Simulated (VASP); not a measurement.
# The band structure of ZrSe₂

ZrSe₂ in the trigonal space group P3̄m1, with a = 3.798 Å and c = 6.192 Å. The bands below were calculated in VASP with the PBE functional and spin–orbit coupling (8 × 8 × 6 k-points). Zero is the top of the valence band.

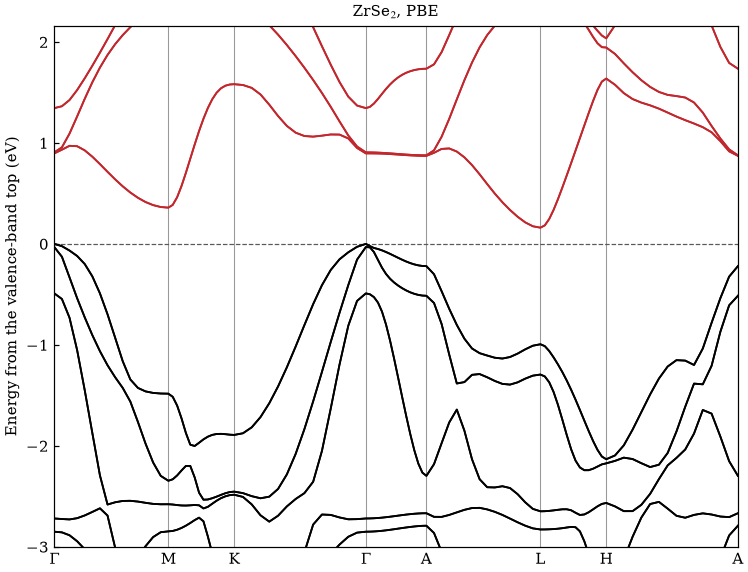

On the lines shown, the highest filled state is at Γ, the lowest empty one at L. That makes an indirect gap of 0.16 eV. Vertical transitions start at 0.90 eV, at Γ. Gaps from PBE tend to fall short of measured ones, often by a third or more.

| point | highest filled (eV) | lowest empty (eV) | difference (eV) |
| --- | --- | --- | --- |
| Γ | 0.00 | 0.90 | 0.90 |
| M | −1.48 | 0.36 | 1.84 |
| K | −1.89 | 1.58 | 3.47 |
| A | −0.22 | 0.87 | 1.09 |
| L | −0.99 | 0.16 | 1.15 |
| H | −2.13 | 1.64 | 3.77 |

The run (VASP, SCF and bands, PBE, spin-orbit, ZrSe2, 3 atoms, k-mesh 8×8×6, cutoff 400 eV) took 78 s on 4 MPI ranks of Intel Xeon 6975P-C (Granite Rapids), shared host.
